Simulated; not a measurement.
## K (Fm-3m, 1 atom in the cell): heat capacity C_V against temperature, fitted and tested on a withheld row

This is not the structure that K takes at ambient pressure and room temperature (bcc); it is a model or a phase of other conditions.

System: K (Fm-3m, 1 atom in the cell), 1 K in the cell. Cell as run: a = 4.652, b = 4.652, c = 4.652 Å, angles 60.0, 60.0, 60.0°, 1 atoms. From the study “K (Fm-3m, 1 atom in the cell): phonons and vibrational spectra”.

Method: DFT PBEsol, scalar-relativistic, plane waves, PAW. Settings shared by all rows: cutoff 420 eV, 12×12×12 k-mesh, 4×4×4 q-mesh, Methfessel-Paxton occupations, smearing width 0.15 eV. The program's warnings: eigensolver not converged. A phonon run warned that its eigensolver left some bands unconverged in a pass. These are harmonic frequencies at zero temperature: anharmonic shifts, linewidths and thermal expansion are left out.

Harmonic thermodynamic functions per atom, from the density of states. Interpolated from a 4×4×4 q mesh.

Computed values, one withheld:

```
temperature (K)  heat capacity C_V (J/mol-atom/K)
              0                              0.00
             50                             20.52
            100                             23.70
            200                             24.62
            300                             24.80
            400                             24.86
            500                             24.89
            600                             24.90
            700                             24.91
            800                             24.92
            900                             24.92
           1000                                 ?
```

**Question.** Choose a law, fit it, and give the withheld heat capacity C_V (temperature = 1000 K).

**Law.** At high temperature the harmonic heat capacity approaches 3R as C_V = 3R (1 − Θ²/20T² + b/T⁴), a parabola in 1/T², with Θ the second-moment Debye temperature. Only rows above 0.85 × 3R are used. In symbols, C_V = c0 + c1 w + c2 w², w = 10⁴/T², with heat capacity C_V in J/mol-atom/K.

**Fit.** Least squares on 9 rows gives c0 = 24.938, c1 = -1.2731 and c2 = 0.034953.

```
temperature (K)         w  computed     fit  computed − fit
            100         1     23.70  23.700           0.000
            200      0.25     24.62  24.622          -0.002
            300   0.11111     24.80  24.797           0.003
            400    0.0625     24.86  24.859           0.001
            500      0.04     24.89  24.887           0.003
            600  0.027778     24.90  24.903          -0.003
            700  0.020408     24.91  24.912          -0.002
            800  0.015625     24.92  24.918           0.002
            900  0.012346     24.92  24.922          -0.002
```

The intercept, 24.94, stands against 3R = 24.94 J/(mol K). From the linear term, Θ = √(−20 × 10⁴ c1 / c0) = 101 K.

**Prediction.** At temperature = 1000 K, w = 0.01, so the law predicts 24.925 J/mol-atom/K. The computed value is 24.92 J/mol-atom/K, within one unit of its last digit of the prediction. The row lies beyond the fitted rows, so this is an extrapolation. The miss is of the size of the rounding of the printed values.

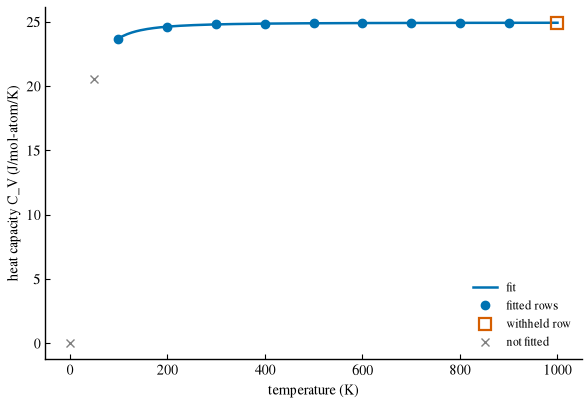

The rows, the fitted law and the withheld row.

Measured cost: 71 s on 4 threads of Arm Neoverse V2, shared host (DFPT phonons, PBEsol, K, 1 atom, k-mesh 12×12×12, cutoff 420 eV, q-mesh 4×4×4).

[Logs are printed without paths, hosts, clocks, repeated set-up lines and the standing remarks that a program may print on its own settings, such as how far it seeks lower states.]

[Hosts, paths, dates, database ids (printed as entryN), source tags and the programs' standing remarks are cut or masked in the printed files.]
